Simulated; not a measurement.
**AlC (quartet): one geometry, many settings at distance Al1–C2 = 4.309 Å**

What do other methods and options give for AlC (quartet) at this geometry, and how long do they take?

Computed with an electronic-structure code, Gaussian basis. Level: the settings change from run to run.

23 further runs of the same task are left out: 16 that didn't finish, 7 set aside as unsound or not needed.

### Step 1. The system

The geometry derives from a PBE0/def2-TZVP stationary point (not a proven minimum). One bond is set to the value named and the two fragments are kept rigid.

2 atoms, charge 0, spin multiplicity 4.

Atoms are counted from 1 here; the program's logs count them from 0.

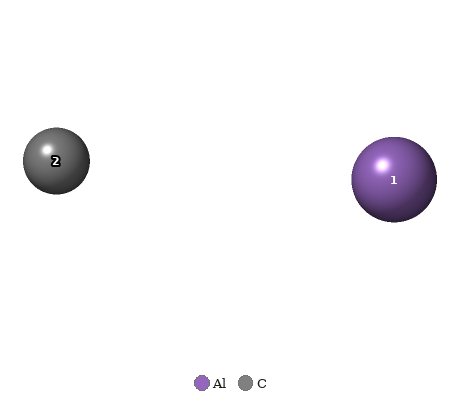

The geometry (aluminium purple, carbon grey); atoms are numbered from 1 in the order of the file.

### Step 2. CCSD(T) on UHF/cc-pVDZ

in.yaml

```yaml
crystal:
  periodic: [false, false, false]
  atoms:
    - {symbol: Al, position_ang: [0.000000, 0.000000, 0.000000]}
    - {symbol: C, position_ang: [0.000000, 0.000000, 4.309000]}
basis:
  gaussian: {orbitals: cc-pVDZ}
magnetization: {spin_polarized: true, initial_magnetization: 3}
correlation: {method: ccsd_t, electrons: valence}
output: {forces: true}
```

Command:

```
$ dft run in.yaml --threads 1 --pin off --events-out ev --progress --plain --max-ram 2393MiB
```

Log:

```text
Functional definition: HF
  name "HF"
  cite "Fock, Z. Phys. 61, 126 (1930) doi:10.1007/BF01340294"
  parent pbe
  exchange = exact_x
  correlation = 0
315 factors; integrals over basis functions are off by at most 4.0e-4 eV
mean field evaluation 1: about -7604.0501 eV, gradient 1.1e1 eV
mean field evaluation 2: about -7604.0506 eV, gradient 1.1e1 eV
mean field evaluation 4: about -7605.6832 eV, gradient 2.1e0 eV
mean field evaluation 8: about -7604.6367 eV, gradient 7.5e0 eV
mean field evaluation 16: about -7607.2780 eV, gradient 1.2e-3 eV
mean field evaluation 32: about -7605.3965 eV, gradient 8.1e-1 eV
mean field evaluation 64: about -7607.2013 eV, gradient 8.8e-7 eV
mean field evaluation 96: about -7607.2045 eV, gradient 9.3e-2 eV
mean field evaluation 128: about -7607.1816 eV, gradient 3.8e-1 eV
mean field evaluation 160: about -7607.2566 eV, gradient 8.3e-2 eV
mean field evaluation 192: about -7607.2244 eV, gradient 3.6e-2 eV
mean field evaluation 224: about -7607.2018 eV, gradient 1.7e-3 eV
mean field evaluation 256: about -7607.1290 eV, gradient 9.9e-1 eV
mean field evaluation 288: about -7604.6086 eV, gradient 9.8e-3 eV
mean field evaluation 320: about -7604.1230 eV, gradient 8.1e-4 eV
mean field evaluation 352: about -7604.7303 eV, gradient 1.1e-2 eV
mean field evaluation 384: about -7607.2244 eV, gradient 1.3e-3 eV
mean field evaluation 416: about -7607.2377 eV, gradient 1.6e-2 eV
mean field evaluation 448: about -7607.2780 eV, gradient 1.8e-2 eV
mean field evaluation 480: about -7604.0794 eV, gradient 1.3e0 eV
mean field evaluation 512: about -7602.7313 eV, gradient 1.0e-2 eV
mean field evaluation 544: about -7604.0987 eV, gradient 2.2e-3 eV
mean field evaluation 576: about -7604.1230 eV, gradient 3.7e-3 eV
mean field evaluation 608: about -7604.1893 eV, gradient 2.9e-3 eV
mean field evaluation 640: about -7607.2248 eV, gradient 3.0e-2 eV
mean field evaluation 672: about -7607.1430 eV, gradient 9.3e-2 eV
mean field evaluation 704: about -7606.4330 eV, gradient 4.4e0 eV
mean field evaluation 736: about -7604.7293 eV, gradient 1.2e-1 eV
mean field evaluation 768: about -7604.0631 eV, gradient 1.4e0 eV
mean field evaluation 800: about -7598.9218 eV, gradient 9.2e0 eV
mean field evaluation 832: about -7607.1960 eV, gradient 1.9e0 eV
mean field evaluation 864: about -7606.5403 eV, gradient 6.6e0 eV
mean field evaluation 896: about -7607.1432 eV, gradient 6.2e-3 eV
mean field evaluation 928: about -7607.2013 eV, gradient 1.8e-3 eV
mean field evaluation 960: about -7606.5824 eV, gradient 6.4e0 eV
mean field evaluation 992: about -7607.2781 eV, gradient 6.6e-2 eV
mean field evaluation 1024: about -7607.2021 eV, gradient 1.1e0 eV
mean field evaluation 1056: about -7604.9065 eV, gradient 5.5e0 eV
mean field evaluation 1088: about -7604.7286 eV, gradient 9.2e-2 eV
mean field evaluation 1120: about -7604.1053 eV, gradient 3.6e-1 eV
mean field evaluation 1152: about -7604.1079 eV, gradient 8.4e-4 eV
mean field evaluation 1184: about -7605.5321 eV, gradient 1.8e-2 eV
mean field -7607.27801582 eV, -279.5623106830 hartree, gradient 1.7e-6 eV, S^2 3.771080; 33 other end points of the search recorded, 0 dependent functions left out
determinant -7607.27801582 eV, -279.5623106830 hartree, with singles and doubles -7610.57247059 eV, -279.6833796628 hartree
determinant -7607.23773845 eV, -279.5608305172 hartree, with singles and doubles -7610.51460425 eV, -279.6812531143 hartree
determinant -7607.22438608 eV, -279.5603398267 hartree, with singles and doubles -7610.49951663 eV, -279.6806986544 hartree
determinant -7607.20134118 eV, -279.5594929420 hartree, with singles and doubles -7610.47745465 eV, -279.6798878915 hartree
determinant -7607.14324346 eV, -279.5573578903 hartree, with singles and doubles -7610.42599383 eV, -279.6779967412 hartree
determinant -7605.53247145 eV, -279.4981631108 hartree, with singles and doubles -7609.59840257 eV, -279.6475833235 hartree
determinant -7604.73031689 eV, -279.4686844742 hartree, with singles and doubles -7606.59901488 eV, -279.5373578588 hartree
determinant -7604.71468567 eV, -279.4681100375 hartree, with singles and doubles -7607.72786744 eV, -279.5788424252 hartree
determinant -7604.60858008 eV, -279.4642107291 hartree, with singles and doubles -7606.59260336 eV, -279.5371222397 hartree
determinant -7604.18933582 eV, -279.4488037867 hartree, with singles and doubles -7606.66238128 eV, -279.5396865311 hartree
determinant -7604.17368108 eV, -279.4482284857 hartree, with singles and doubles -7606.64415318 eV, -279.5390166609 hartree
determinant -7604.17115661 eV, -279.4481357130 hartree, with singles and doubles -7606.65342436 eV, -279.5393573702 hartree
determinant -7604.12304804 eV, -279.4463677559 hartree, with singles and doubles -7606.61765191 eV, -279.5380427570 hartree
determinant -7604.10785483 eV, -279.4458094156 hartree, with singles and doubles -7606.60035363 eV, -279.5374070572 hartree
determinant -7604.09869336 eV, -279.4454727378 hartree, with singles and doubles -7606.59660371 eV, -279.5372692501 hartree
determinant -7607.27801582 eV, -279.5623106830 hartree, with singles and doubles -7610.57197365 eV, -279.6833614008 hartree
determinant -7607.23773845 eV, -279.5608305172 hartree, with singles and doubles -7610.51397260 eV, -279.6812299013 hartree
determinant -7607.22438608 eV, -279.5603398267 hartree, with singles and doubles -7610.49938434 eV, -279.6806937926 hartree
determinant -7607.20134118 eV, -279.5594929420 hartree, with singles and doubles -7610.47706778 eV, -279.6798736741 hartree
determinant -7607.14324346 eV, -279.5573578903 hartree, with singles and doubles -7610.42612246 eV, -279.6780014683 hartree
6 core orbitals not correlated: weight in the atoms' cores, before any rotation towards them, 1.000 or more for the frozen orbitals, at most 0.000 for the correlated occupied ones
reference -7607.27801582 eV, -279.5623106830 hartree; 5, 2 occupied and 21, 24 virtual orbitals, 315 factors
second order -2.27199251 eV of doubles, -0.00000000 eV of singles
cycle   1  -3.29395985 eV  change   -2.0e-6 eV  update   2.5e-6
cycle   2  -3.29396077 eV  change   -9.2e-7 eV  update   2.0e-6
cycle   3  -3.29396103 eV  change   -2.6e-7 eV  update   1.4e-6
cycle   4  -3.29396044 eV  change    5.9e-7 eV  update   7.5e-7
cycle   5  -3.29396047 eV  change   -2.7e-8 eV  update   2.3e-7
cycle   6  -3.29396057 eV  change   -9.4e-8 eV  update   1.2e-7
cycle   7  -3.29396054 eV  change    2.4e-8 eV  update   7.9e-8
cycle   8  -3.29396052 eV  change    1.8e-8 eV  update   5.8e-8
cycle   9  -3.29396053 eV  change   -2.6e-9 eV  update   4.2e-8
cycle  10  -3.29396056 eV  change   -3.3e-8 eV  update   2.8e-8
cycle  11  -3.29396055 eV  change    1.1e-8 eV  update   2.1e-8
perturbative correction -0.04868959 eV, -0.0017893094 hartree
the calculation of the forces begins
Total energy: -7610.62066595 eV, -279.6851508098 hartree
Atom 0 at     0.000000     0.000000     0.000000 Å, force     0.000000     0.000000     0.169404 eV/Å
Atom 1 at     0.000000     0.000000     4.309000 Å, force    -0.000000    -0.000000    -0.169404 eV/Å
Dipole moment:    -0.000000    -0.000000    -0.195842 e Å
```

Wall time 8 s (1 thread of Arm Neoverse N1, shared host).

From the report: ⟨S²⟩ of the determinant 3.771 (pure quartet: 3.75); correlation -3.3427 eV; T1 0.018; largest double amplitude 0.11.

### Step 3. CASSCF(3,8)/def2-mTZVP

in.yaml

```yaml
crystal:
  periodic: [false, false, false]
  atoms:
    - {symbol: Al, position_ang: [0.000000, 0.000000, 0.000000]}
    - {symbol: C, position_ang: [0.000000, 0.000000, 4.309000]}
basis:
  gaussian: {orbitals: def2-mTZVP}
magnetization: {spin_polarized: false, initial_magnetization: 3}
correlation: {active_space: {window: {electrons: 3, orbitals: 8}}}
scf: {lower_state_search: full}
output: {forces: true}
```

Launched as before.

Log:

```text
Functional definition: HF
  name "HF"
  cite "Fock, Z. Phys. 61, 126 (1930) doi:10.1007/BF01340294"
  parent pbe
  exchange = exact_x
  correlation = 0
365 factors; integrals over basis functions are off by at most 5.1e-4 eV
mean field evaluation 1: about -7604.9959 eV, gradient 1.1e1 eV
mean field evaluation 2: about -7604.9972 eV, gradient 1.1e1 eV
mean field evaluation 4: about -7604.6023 eV, gradient 1.3e1 eV
mean field evaluation 8: about -7606.9725 eV, gradient 1.8e0 eV
mean field evaluation 16: about -7607.2191 eV, gradient 8.2e-5 eV
mean field evaluation 32: about -7607.1680 eV, gradient 2.6e-6 eV
mean field evaluation 64: about -7607.1560 eV, gradient 1.0e-1 eV
mean field evaluation 96: about -7607.1531 eV, gradient 7.9e-3 eV
mean field evaluation 128: about -7607.1531 eV, gradient 3.5e-2 eV
mean field evaluation 160: about -7607.1982 eV, gradient 2.0e-1 eV
mean field evaluation 192: about -7607.2166 eV, gradient 3.8e-1 eV
mean field evaluation 224: about -7606.0418 eV, gradient 7.8e0 eV
mean field evaluation 256: about -7607.1531 eV, gradient 3.1e-6 eV
mean field evaluation 288: about -7605.1013 eV, gradient 3.3e-3 eV
mean field evaluation 320: about -7578.0997 eV, gradient 2.3e1 eV
mean field evaluation 352: about -7604.7503 eV, gradient 1.3e1 eV
mean field evaluation 384: about -7602.5788 eV, gradient 2.6e-1 eV
mean field evaluation 416: about -7607.1680 eV, gradient 5.0e-4 eV
mean field -7607.21910315 eV, -279.5601456825 hartree, gradient 2.1e-6 eV, S^2 3.750000; 30 other end points of the search recorded, 0 dependent functions left out
reference -7607.21910315 eV, -279.5601456825 hartree; 11, 8 occupied and 30, 33 virtual orbitals, 365 factors
state -7607.39198841 eV, -279.5664990987 hartree
the calculation of the forces begins
Total energy: -7607.39198841 eV, -279.5664990987 hartree
Atom 0 at     0.000000     0.000000     0.000000 Å, force    -0.000000     0.000000     0.232019 eV/Å
Atom 1 at     0.000000     0.000000     4.309000 Å, force     0.000000    -0.000000    -0.232019 eV/Å
Dipole moment:    -0.000000     0.000000    -0.290473 e Å
```

Run time: 12 s. Hardware: 1 thread of Arm Neoverse N1, shared host.

From the report: 56 determinants; active occupations 0.96, 0.96, 0.92, 0.08, 0.04, 0.04, 0.00, 0.00.

### Step 4. HF/def2-SVPD

in.yaml

```yaml
crystal:
  periodic: [false, false, false]
  atoms:
    - {symbol: Al, position_ang: [0.000000, 0.000000, 0.000000]}
    - {symbol: C, position_ang: [0.000000, 0.000000, 4.309000]}
basis:
  gaussian: {orbitals: def2-SVPD, point_charges: [{charge: 1.00, position_ang: [4.881, 0.931, -0.782]}]}
magnetization: {spin_polarized: true, initial_magnetization: 3}
hamiltonian: {xc: hf, pseudopotentials: {relativity: none}}
output: {forces: true, orbitals: {seedname: orbitals}}
```

Launched as before.

Log:

```text
Functional definition: HF
  name "HF"
  cite "Fock, Z. Phys. 61, 126 (1930) doi:10.1007/BF01340294"
  parent pbe
  exchange = exact_x
  correlation = 0
414 factors; integrals over basis functions are off by at most 3.1e-4 eV
mean field evaluation 1: about -7600.1432 eV, gradient 1.1e1 eV
mean field evaluation 2: about -7600.1576 eV, gradient 1.1e1 eV
mean field evaluation 4: about -7601.6149 eV, gradient 3.5e0 eV
mean field evaluation 8: about -7601.9264 eV, gradient 1.1e0 eV
mean field evaluation 16: about -7604.1823 eV, gradient 1.2e-1 eV
mean field evaluation 32: about -7604.2147 eV, gradient 1.3e-1 eV
mean field evaluation 64: about -7604.2133 eV, gradient 2.3e-3 eV
mean field evaluation 96: about -7604.2132 eV, gradient 9.0e-3 eV
mean field evaluation 128: about -7604.2122 eV, gradient 1.3e-3 eV
mean field evaluation 160: about -7603.2467 eV, gradient 1.3e1 eV
mean field evaluation 192: about -7604.0809 eV, gradient 3.7e-1 eV
mean field evaluation 224: about -7603.9455 eV, gradient 4.5e0 eV
mean field evaluation 256: about -7603.6962 eV, gradient 2.1e0 eV
mean field evaluation 288: about -7604.2139 eV, gradient 3.7e-3 eV
mean field evaluation 320: about -7604.2121 eV, gradient 1.9e-2 eV
mean field evaluation 352: about -7604.2139 eV, gradient 7.1e-3 eV
mean field evaluation 384: about -7601.9218 eV, gradient 3.5e0 eV
mean field evaluation 416: about -7601.6083 eV, gradient 3.5e0 eV
mean field evaluation 448: about -7601.9858 eV, gradient 5.1e-6 eV
mean field evaluation 480: about -7603.8661 eV, gradient 8.2e-2 eV
mean field evaluation 512: about -7587.2357 eV, gradient 2.2e1 eV
mean field -7604.21419672 eV, -279.4497174078 hartree, gradient 5.7e-10 eV, S^2 3.778067; 7 other end points of the search recorded, 0 dependent functions left out
the calculation of the forces begins
reference -7604.21419672 eV, -279.4497174078 hartree; 11, 8 occupied and 33, 36 virtual orbitals, 414 factors
Total energy: -7604.21419672 eV, -279.4497174078 hartree
Atom 0 at     0.000000     0.000000     0.000000 Å, force     0.239775     0.045735    -0.016303 eV/Å
Atom 1 at     0.000000     0.000000     4.309000 Å, force    -0.002865    -0.000547    -0.019123 eV/Å
Dipole moment:    -0.453788    -0.086555     0.129571 e Å
```

Run time: 3.9 s. Hardware: 1 thread of Arm Neoverse N1, shared host.

From the report: ⟨S²⟩ of the determinant 3.778 (pure quartet: 3.75).

### Step 5. NEVPT2(3,9)/def2-mTZVP

in.yaml

```yaml
crystal:
  periodic: [false, false, false]
  atoms:
    - {symbol: Al, position_ang: [0.000000, 0.000000, 0.000000]}
    - {symbol: C, position_ang: [0.000000, 0.000000, 4.309000]}
basis:
  gaussian: {orbitals: def2-mTZVP}
magnetization: {spin_polarized: false, initial_magnetization: 3}
correlation: {method: sc_nevpt2, electrons: outside_noble_gas, active_space: {window: {electrons: 3, orbitals: 9}}}
accuracy: high
output: {forces: true}
```

Launched as before.

Log:

```text
Functional definition: HF
  name "HF"
  cite "Fock, Z. Phys. 61, 126 (1930) doi:10.1007/BF01340294"
  parent pbe
  exchange = exact_x
  correlation = 0
629 factors; integrals over basis functions are off by at most 7.5e-9 eV
mean field evaluation 1: about -7604.9957 eV, gradient 1.1e1 eV
mean field evaluation 2: about -7604.9971 eV, gradient 1.1e1 eV
mean field evaluation 4: about -7604.6031 eV, gradient 1.3e1 eV
mean field evaluation 8: about -7606.9724 eV, gradient 1.8e0 eV
mean field evaluation 16: about -7607.2192 eV, gradient 1.2e-4 eV
mean field evaluation 32: about -7607.1681 eV, gradient 5.0e-4 eV
mean field evaluation 64: about -7607.0743 eV, gradient 1.3e-6 eV
mean field evaluation 96: about -7607.2191 eV, gradient 3.0e-2 eV
mean field evaluation 128: about -7607.1144 eV, gradient 2.5e-1 eV
mean field evaluation 160: about -7607.1982 eV, gradient 2.0e-1 eV
mean field evaluation 192: about -7607.1823 eV, gradient 4.4e-1 eV
mean field evaluation 224: about -7606.2175 eV, gradient 7.2e0 eV
mean field evaluation 256: about -7607.1532 eV, gradient 4.0e-6 eV
mean field evaluation 288: about -7605.1013 eV, gradient 3.3e-2 eV
mean field evaluation 320: about -7606.5805 eV, gradient 7.9e0 eV
mean field -7607.21916168 eV, -279.5601478334 hartree, gradient 1.7e-8 eV, S^2 3.750000; 24 other end points of the search recorded, 0 dependent functions left out
reference -7607.21916168 eV, -279.5601478334 hartree; 11, 8 occupied and 30, 33 virtual orbitals, 629 factors
state -7607.41268731 eV, -279.5672597691 hartree
state -7607.41268731 eV, -279.5672597691 hartree; corrected -7609.65577645 eV, -279.6496917747 hartree
the calculation of the forces begins
Total energy: -7609.65577645 eV, -279.6496917747 hartree
Atom 0 at     0.000000     0.000000     0.000000 Å, force     0.000000    -0.000000     0.283466 eV/Å
Atom 1 at     0.000000     0.000000     4.309000 Å, force    -0.000000     0.000000    -0.283466 eV/Å
Dipole moment:    -0.000000    -0.000000    -0.329181 e Å
```

Wall time 18 s (1 thread of Arm Neoverse N1, shared host).

From the report: 27 determinants; active occupations 0.89, 0.89, 0.80, 0.20, 0.11, 0.11, 0.00, 0.00, 0.00.

### Step 6. CCSD(T) on ROHF/cc-pVDZ

in.yaml

```yaml
crystal:
  periodic: [false, false, false]
  atoms:
    - {symbol: Al, position_ang: [0.000000, 0.000000, 0.000000]}
    - {symbol: C, position_ang: [0.000000, 0.000000, 4.309000]}
basis:
  gaussian: {orbitals: cc-pVDZ, fitting: {mean_field: def2-universal-jkfit}}
magnetization: {spin_polarized: false, initial_magnetization: 3}
correlation: {method: ccsd_t, electrons: valence}
```

Same command.

Log:

```text
Functional definition: HF
  name "HF"
  cite "Fock, Z. Phys. 61, 126 (1930) doi:10.1007/BF01340294"
  parent pbe
  exchange = exact_x
  correlation = 0
203 factors; integrals over basis functions are off by at most 5.2e-2 eV
mean field evaluation 1: about -7604.6165 eV, gradient 1.1e1 eV
mean field evaluation 2: about -7572.2147 eV, gradient 3.6e1 eV
mean field evaluation 4: about -7604.2142 eV, gradient 1.1e1 eV
mean field evaluation 8: about -7607.0783 eV, gradient 2.1e-2 eV
mean field evaluation 16: about -7604.5844 eV, gradient 8.7e-1 eV
mean field evaluation 32: about -7604.6727 eV, gradient 1.0e-2 eV
mean field evaluation 64: about -7606.9940 eV, gradient 2.2e-6 eV
mean field evaluation 96: about -7607.0332 eV, gradient 1.0e-1 eV
mean field evaluation 128: about -7606.9915 eV, gradient 3.8e-1 eV
mean field evaluation 160: about -7607.0196 eV, gradient 1.7e-3 eV
mean field evaluation 192: about -7606.9772 eV, gradient 8.0e-1 eV
mean field evaluation 224: about -7607.0045 eV, gradient 7.9e-1 eV
mean field evaluation 256: about -7606.9922 eV, gradient 2.5e0 eV
mean field evaluation 288: about -7607.0782 eV, gradient 4.4e-2 eV
mean field evaluation 320: about -7602.3409 eV, gradient 6.3e-1 eV
mean field evaluation 352: about -7607.0047 eV, gradient 1.1e0 eV
mean field evaluation 384: about -7606.9599 eV, gradient 1.3e0 eV
mean field evaluation 416: about -7604.6046 eV, gradient 2.6e0 eV
mean field evaluation 448: about -7599.8006 eV, gradient 5.1e-2 eV
mean field evaluation 480: about -7607.0340 eV, gradient 2.0e-3 eV
mean field evaluation 512: about -7606.8517 eV, gradient 3.0e0 eV
mean field evaluation 544: about -7604.6500 eV, gradient 8.2e-1 eV
mean field evaluation 576: about -7606.9163 eV, gradient 2.9e0 eV
mean field evaluation 608: about -7607.0340 eV, gradient 7.2e-4 eV
mean field -7607.07833073 eV, -279.5549723915 hartree, gradient 2.3e-6 eV, S^2 3.750000; 22 other end points of the search recorded, 0 dependent functions left out
mean field evaluation 640: about -7605.7350 eV, gradient 2.2e0 eV
mean field evaluation 672: about -7605.8712 eV, gradient 5.3e0 eV
mean field evaluation 704: about -7607.2006 eV, gradient 1.2e0 eV
mean field evaluation 736: about -7607.1985 eV, gradient 4.0e-1 eV
determinant -7607.07833073 eV, -279.5549723915 hartree, with singles and doubles -7610.56672464 eV, -279.6831685030 hartree
determinant -7607.03397416 eV, -279.5533423177 hartree, with singles and doubles -7610.50917002 eV, -279.6810534097 hartree
determinant -7607.01963935 eV, -279.5528155230 hartree, with singles and doubles -7610.49405164 eV, -279.6804978196 hartree
determinant -7606.99397980 eV, -279.5518725518 hartree, with singles and doubles -7610.47212564 eV, -279.6796920541 hartree
determinant -7606.93602527 eV, -279.5497427621 hartree, with singles and doubles -7610.42018645 eV, -279.6777833240 hartree
determinant -7605.50264601 eV, -279.4970670461 hartree, with singles and doubles -7609.58931968 eV, -279.6472495333 hartree
determinant -7604.67270889 eV, -279.4665674194 hartree, with singles and doubles -7608.41780306 eV, -279.6041970915 hartree
determinant -7607.07833073 eV, -279.5549723915 hartree, with singles and doubles -7610.56675922 eV, -279.6831697738 hartree
determinant -7607.03397416 eV, -279.5533423177 hartree, with singles and doubles -7610.50873083 eV, -279.6810372698 hartree
determinant -7607.01963935 eV, -279.5528155230 hartree, with singles and doubles -7610.49400790 eV, -279.6804962121 hartree
determinant -7606.99397980 eV, -279.5518725518 hartree, with singles and doubles -7610.47179233 eV, -279.6796798051 hartree
determinant -7606.93602527 eV, -279.5497427621 hartree, with singles and doubles -7610.42024784 eV, -279.6777855799 hartree
determinant -7604.67270889 eV, -279.4665674194 hartree, with singles and doubles -7610.88221191 eV, -279.6947624466 hartree
6 core orbitals not correlated: weight in the atoms' cores, before any rotation towards them, 1.000 or more for the frozen orbitals, at most 0.000 for the correlated occupied ones
reference -7607.07833073 eV, -279.5549723915 hartree; 5, 2 occupied and 21, 24 virtual orbitals, 203 factors
second order -2.33894272 eV of doubles, -0.12467166 eV of singles
cycle   1  -3.48842818 eV  change    3.0e-7 eV  update   2.8e-6
perturbative correction -0.05342772 eV, -0.0019634326 hartree
Total energy: -7610.62018664 eV, -279.6851331953 hartree
```

It took 6.5 s on 1 thread of Arm Neoverse N1, shared host.

From the report: correlation -3.5419 eV; T1 0.024; largest double amplitude 0.11.

### Step 7. The runs in one table

Where basis and cores are those of an earlier FCI/cc-pVDZ run (-7610.6739 eV), and the state is the same kind, the miss against it is given.

| level | correlated | functions | energy (eV) | from FCI (meV) | time |
| --- | --- | --- | --- | --- | --- |
| CCSD(T) on UHF/cc-pVDZ | valence | 32 | -7610.6207 | 53.2 | 8 s |
| CASSCF(3,8)/def2-mTZVP |  | 41 | -7607.3920 |  | 12 s |
| HF/def2-SVPD (beside a point charge) |  | 44 | -7604.2142 |  | 3.9 s |
| NEVPT2(3,9)/def2-mTZVP | outside noble gas | 41 | -7609.6558 |  | 18 s |
| CCSD(T) on ROHF/cc-pVDZ | valence | 32 | -7610.6202 | 53.7 | 6.5 s |

### Step 8. Summary of results

| quantity | value |
| --- | --- |
| runs | 5 |
| quickest | HF/def2-SVPD (beside a point charge), 3.9 s |
| slowest | NEVPT2(3,9)/def2-mTZVP, 18 s |

In words: Total energies in different bases, with other cores or another treatment of relativity can't be set against each other. NEVPT2(3,9)/def2-mTZVP took 4 times as long as HF/def2-SVPD (beside a point charge); the jobs differ in more than the method. Among the correlated runs with a miss given, it spans +53 to +54 meV.
